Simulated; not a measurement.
# Run report: PH$_{4}$I, single-point calculation

System: PH$_{4}$I (P4/nmm, 12 atoms in the cell).
Method: DFT PBE, scalar-relativistic, plane waves, PAW, no spin polarisation.

The structure derives from a Materials Project entry. It belongs to a series of runs on one base structure; here: structure listed in a database for this formula (P4/nmm, No. 129). Figures and captions count atoms from 1; the log counts them from 0 in places.

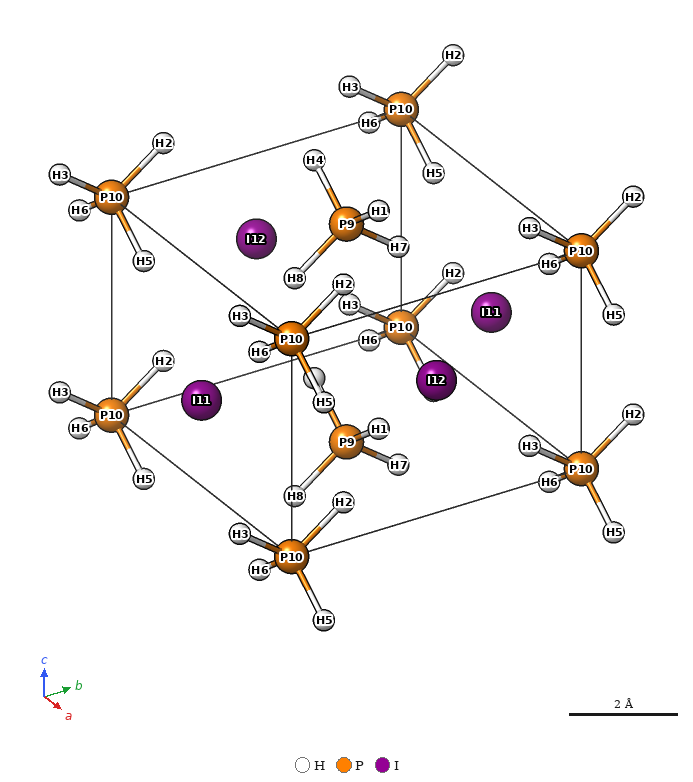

Figure 1. The input geometry (ball-and-stick view of the cell of the calculation, seen at an oblique angle; atoms are numbered from 1 in the order of the input). An atom can appear more than once, as a periodic image.

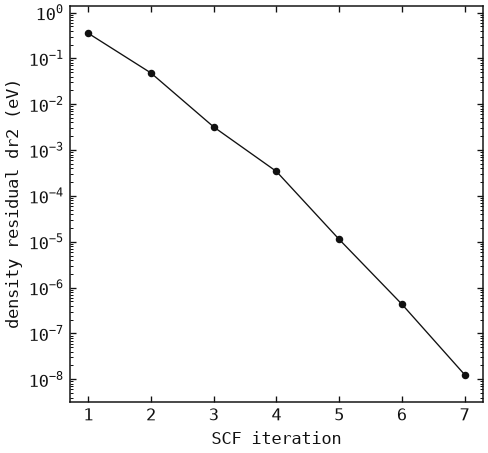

Figure 2. Convergence of the self-consistent field: density residual dr2 against the SCF iteration. The residual falls at every step.

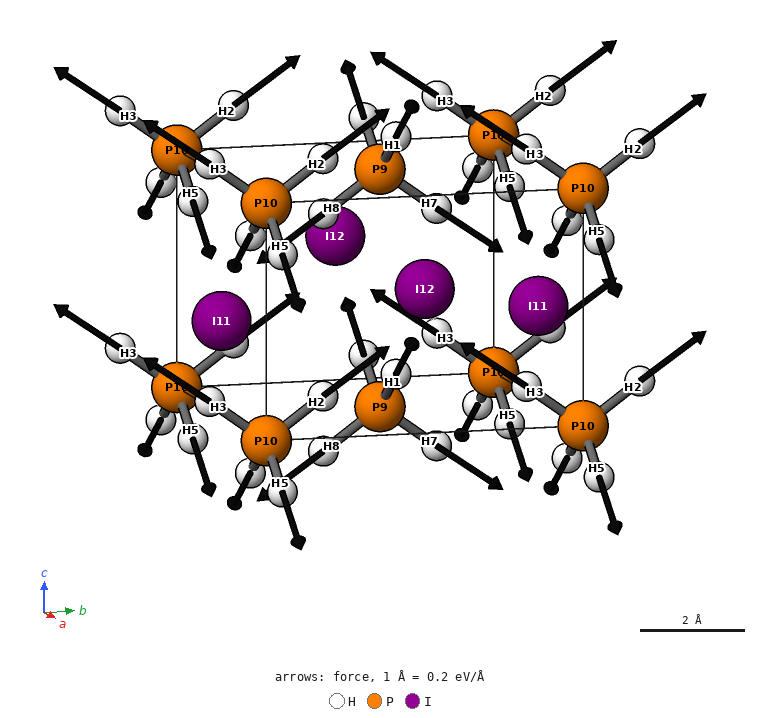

Figure 3. Forces on the atoms as black arrows (ball-and-stick view of the cell of the calculation, seen slightly off an axis; atoms are numbered from 1 in the order of the input). The largest act on all 8 H atoms (0.33 eV/Å). The geometry is not a stationary point of this energy.

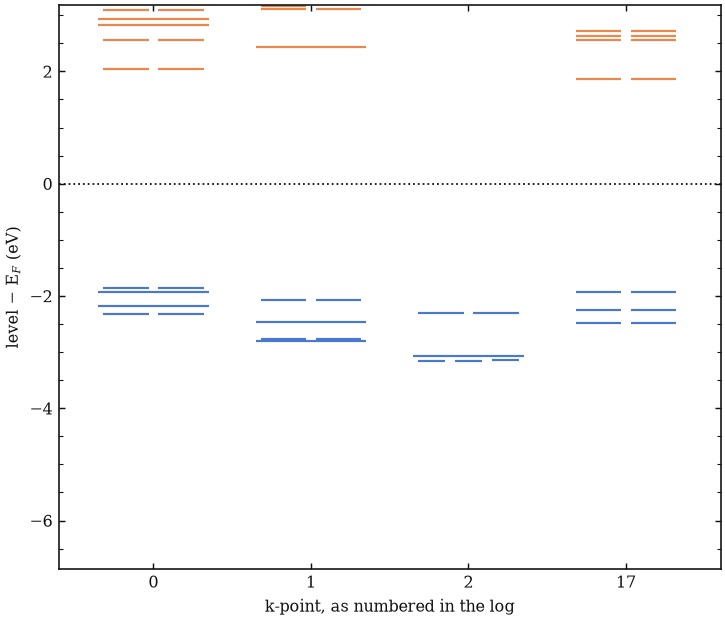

Figure 4. Kohn–Sham levels near the Fermi level (dotted) at the few k-points that the log prints; levels within 0.02 eV of each other stand side by side. Among these points the highest filled and lowest empty levels are 3.72 eV apart, which is the gap on the mesh.

The input and output of the run follow.

**Input file**
```yaml
crystal:
  lattice:
    - [6.35890818, 0.0, 0.0]
    - [0.0, 6.35890818, 0.0]
    - [0.0, 0.0, 4.65284701]
  atoms:
    - { symbol: H, position: [0.67878262, 0.5, 0.1765376] }
    - { symbol: H, position: [0.0, 0.17878262, 0.1765376] }
    - { symbol: H, position: [0.0, 0.82121738, 0.1765376] }
    - { symbol: H, position: [0.32121738, 0.5, 0.1765376] }
    - { symbol: H, position: [0.17878262, 0.0, 0.8234624] }
    - { symbol: H, position: [0.82121738, 0.0, 0.8234624] }
    - { symbol: H, position: [0.5, 0.67878262, 0.8234624] }
    - { symbol: H, position: [0.5, 0.32121738, 0.8234624] }
    - { symbol: P, position: [0.5, 0.5, 0.0] }
    - { symbol: P, position: [0.0, 0.0, 0.0] }
    - { symbol: I, position: [0.5, 0.0, 0.39277051] }
    - { symbol: I, position: [0.0, 0.5, 0.60722949] }
basis:
  ecutwfc: 420
kpoints:
  mp_grid: { grid: [4, 4, 4] }
hamiltonian:
  xc: pbe
scf:
  occupations: { method: gaussian, width: 0.1 }
  lower_state_search: "off"
output:
  forces: true
  stress: true
  eigenvalues: true
```

Run as:
```bash
dft run input.yaml --threads 1 --pin off --max-ram 2560MiB --backend cpu --events-out ev --progress --plain --runs-dir out
```

**The program's output**
```
Engine: dft, aarch64-unknown-linux-gnu
Pseudopotentials: kind: paw
Pseudopotential: H, paw, valence charge 1, recommended cutoff 420 eV (normal), H.paw
Pseudopotential: P, paw, valence charge 5, recommended cutoff 420 eV (normal), P.paw
Pseudopotential: I, paw, valence charge 17, recommended cutoff 420 eV (normal), I.paw
Functional definition: PBE
  parameter kappa = 0.804
  parameter beta = 0.06672455060314922
  exchange = pbe_x(kappa = kappa, mu = beta*pi^2/3)
  correlation = pbe_c(beta = beta)
Crystal: 12 atoms, lattice volume = 188.141 Å³
Basis set: ecut = 420 eV, 3675 PW (Γ), exchange–correlation on 90×90×64 points (8 copies of the dense FFT grid, shifted against one another)
Bands: 38, of which v1, the nominal top of the filled ones, is band 26 counted from 1 (25 counted from 0)
Symmetry: 16 space group operations
Space group: P4/nmm (ITA 129), of the structure as read, at distance tolerance 5.7e-5 Å
k-points: 18 of 64
Non-local potential: H, projectors of the file, l = 0: 2, l = 1: 1
Non-local potential: P, projectors of the file, l = 0: 2, l = 1: 2, l = 2: 2
Non-local potential: I, projectors of the file, l = 0: 2, l = 1: 2, l = 2: 2, l = 3: 2
PAW form: soft (Blöchl's): semilocal exchange-correlation on the pseudo side does not see the compensation charge
PAW one-centre angular grid: H, 110 points (default); XC on 64 Gauss nodes
PAW one-centre angular grid: P, 110 points (default); XC on 64 Gauss nodes
PAW one-centre angular grid: I, 590 points (default); XC on 64 Gauss nodes
Initial density: superposition of atomic densities (neutral atoms: chi_scale 0, normalization atom), corrected by the library's trained network
Initial wavefunctions: pseudopotential atomic-orbital guess
Functional: x = pbe(κ = 0.804, μ = 0.2195149727645171), c = pbe(β = 0.06672455060314922)
SCF iter   1: F=—  HF=-16665.417377 eV  |F-HF|=—  |Δ(HF+E_count)|=         —  Δρ=7.42e-3  dr2=3.52e-1  ethr=1.77e-3  ⟨swp⟩=11.0  Hψ=4046  notcnv=0
preconditioner: auto → Resta (q_TF=auto, 2.202 Å⁻¹)  ε∞=2.9  [insulator: Δε(μ)=4.090 eV  Ē_g=11.086 eV  σ=0.100 eV  W_gap=1.00  n_scr=30 (ndim 8)  ℏωp=15.3 eV  f_vac=0.011  D(μ)=0.00/eV (n_scr^D=0)  ε∞_Penn≈2.9]
SCF iter   2: F=—  HF=-16665.304653 eV  |F-HF|=—  |Δ(HF+E_count)|=   1.13e-1  Δρ=2.83e-3  dr2=4.79e-2  ethr=6.78e-4  ⟨swp⟩=3.3  Hψ=1162  notcnv=0  defer=84
SCF iter   3: F=—  HF=-16665.287429 eV  |F-HF|=—  |Δ(HF+E_count)|=   1.72e-2  Δρ=1.12e-3  dr2=3.19e-3  ethr=9.21e-5  ⟨swp⟩=2.1  Hψ=941  notcnv=0  defer=30
automatic band count: iteration 3 solves 35 bands in place of 38: the levels show a gap, and the empty bands left out lie too high to hold charge; the band table lists the bands solved (type scf.n_extra_bands for more)
SCF iter   4: F=—  HF=-16665.287621 eV  |F-HF|=—  |Δ(HF+E_count)|=   1.93e-4  Δρ=3.73e-4  dr2=3.42e-4  ethr=6.14e-6  ⟨swp⟩=2.3  Hψ=917  notcnv=0  defer=30
SCF iter   5: F=—  HF=-16665.287723 eV  |F-HF|=—  |Δ(HF+E_count)|=   1.02e-4  Δρ=8.13e-5  dr2=1.13e-5  ethr=6.58e-7  ⟨swp⟩=2.2  Hψ=1098  notcnv=0  defer=30
SCF iter   6: F=—  HF=-16665.287745 eV  |F-HF|=—  |Δ(HF+E_count)|=   2.15e-5  Δρ=1.41e-5  dr2=4.36e-7  ethr=2.17e-8  ⟨swp⟩=2.0  Hψ=973  notcnv=0  defer=30
SCF iter   7: F=-16665.287746 eV  HF=-16665.287746 eV  |F-HF|=2.47e-8  |Δ(HF+E_count)|=   1.14e-6  Δρ=2.80e-6  dr2=1.27e-8  ethr=1.92e-10  ⟨swp⟩=13.1  Hψ=3144  notcnv=0
SCF 1 converged in 7 iterations: F = -16665.287746 eV  dr2 = 1.27e-8
  greatest PAW one-centre occupation: 0.999 electrons in one spin orbital (limit 2), on the I atom at site 11 (counted from 0), in its partial waves of l = 2
SCF converged after 7 iterations
Free energy (F): -16665.287746 eV
Harris-Foulkes:  -16665.287746 eV  (|F-HF|=2.47e-8)
Internal energy: -16665.287746 eV  (E = F + TS)
E sigma→0 (E₀):  -16665.287746 eV
Fermi energy:    4.293783 eV
--- Per-component energies (eV) ---
  E_band       = -899.489219
  E_kinetic    = 625.109862
  E_local      = -4858.178272  (includes V_loc(G=0)·N_el)
  E_nonlocal   = -99.983070
  E_hartree    = 2378.877482
  E_xc         = -449.150941
  E_vxc        = -468.764530  (∫ρ·V_xc dr)
  E_paw        = -10776.718782  (= ΣΔE_a)
  E_vpaw       = -855.417234  (= ΣTr[D̂ρ^β])
  E_aug_tail   = -0.009817  (compensation charges beyond the density's cutoff)
  E_ewald      = -3485.234208
  E_smearing   = -0.000000  (= −TS)
  E_closure    = -0.000000  (closes the sum)
  Σ components = -16665.287746   (vs F -16665.287746, Δ=0.00e0)
--- Forces (eV/Å), atoms counted from 1 ---
  atom   1  H      0.26921402     0.00000000     0.18530875
  atom   2  H      0.00000000     0.26921402     0.18530875
  atom   3  H      0.00000000    -0.26921402     0.18530875
  atom   4  H     -0.26921402     0.00000000     0.18530875
  atom   5  H      0.26921402     0.00000000    -0.18530875
  atom   6  H     -0.26921402     0.00000000    -0.18530875
  atom   7  H      0.00000000     0.26921402    -0.18530875
  atom   8  H      0.00000000    -0.26921402    -0.18530875
  atom   9  P      0.00000000     0.00000000     0.00000000
  atom  10  P      0.00000000     0.00000000     0.00000000
  atom  11  I      0.00000000     0.00000000     0.04130516
  atom  12  I      0.00000000     0.00000000    -0.04130516
  max |Σ_I F_I| component: 1.67e-16 eV/Å
--- Stress (GPa, compression-positive) ---
        1.360885       0.000000       0.000000
        0.000000       1.360885       0.000000
        0.000000       0.000000       1.266623
  P = ⅓ Tr σ = 1.3295 GPa (13.295 kbar)
--- Band table (eV; the first three rows and the last of 18) ---
  k-point 0: bands = ["-40.4958", "-40.4957", "-40.4956", "-40.4956", "-40.4956", "-40.4956", "-40.4923", "-40.4923", "-40.4914", "-40.4912", "-10.3125", "-9.8978", "-8.0616", "-7.9130", "-3.6256", "-3.6256", "-3.3392", "-3.1368", "-3.1368", "-2.9766", "1.9743", "1.9743", "2.1204", "2.3669", "2.4326", "2.4326", "6.3373", "6.3373", "6.8463", "6.8463", "7.1190", "7.2288", "7.3831", "7.3831", "7.5275"]
  k-point 1: bands = ["-40.4957", "-40.4957", "-40.4956", "-40.4956", "-40.4956", "-40.4956", "-40.4923", "-40.4923", "-40.4914", "-40.4912", "-10.2027", "-9.8622", "-8.0762", "-7.9754", "-3.5195", "-3.5195", "-3.4451", "-3.1688", "-3.0897", "-3.0897", "1.4846", "1.5190", "1.5190", "1.8347", "2.2201", "2.2201", "6.7297", "7.4142", "7.4142", "7.4676", "7.4848", "7.7910", "7.7910", "7.7987", "8.6266"]
  k-point 2: bands = ["-40.4957", "-40.4956", "-40.4956", "-40.4956", "-40.4956", "-40.4956", "-40.4923", "-40.4923", "-40.4914", "-40.4912", "-10.0756", "-9.8256", "-8.2123", "-7.9355", "-3.5343", "-3.3983", "-3.3983", "-3.3519", "-3.0468", "-3.0468", "1.1282", "1.1282", "1.1456", "1.2266", "1.9978", "1.9978", "7.6983", "7.8642", "8.1553", "8.1553", "8.1661", "8.1924", "8.1924", "8.9171", "9.5678"]
  k-point 17: bands = ["-40.4956", "-40.4956", "-40.4956", "-40.4956", "-40.4956", "-40.4956", "-40.4923", "-40.4923", "-40.4913", "-40.4913", "-9.9317", "-9.9317", "-8.0656", "-8.0656", "-3.7681", "-3.7681", "-3.6464", "-3.6464", "-2.8718", "-2.8718", "1.8194", "1.8194", "2.0490", "2.0490", "2.3678", "2.3678", "6.1550", "6.1550", "6.8620", "6.8620", "6.9199", "6.9199", "7.0111", "7.0111", "11.0507"]
```

**Results in brief**

| quantity | value |
| --- | --- |
| outcome | converged |
| space group (tolerance 0.01 Å) | P4/nmm (129) |
| electrons treated | 52 |
| free energy | −16665.2877 eV |
| Fermi energy | 4.294 eV |
| gap on the k-point mesh | 3.72 eV |
| pressure | 1.33 GPa |
| largest force (length of the vector) | 0.327 eV/Å |
| hardware | 1 thread of Arm Neoverse V2, 24 GiB of memory available, shared host |
| wall time | 7.6 s |
| peak memory | 0.43 GiB |
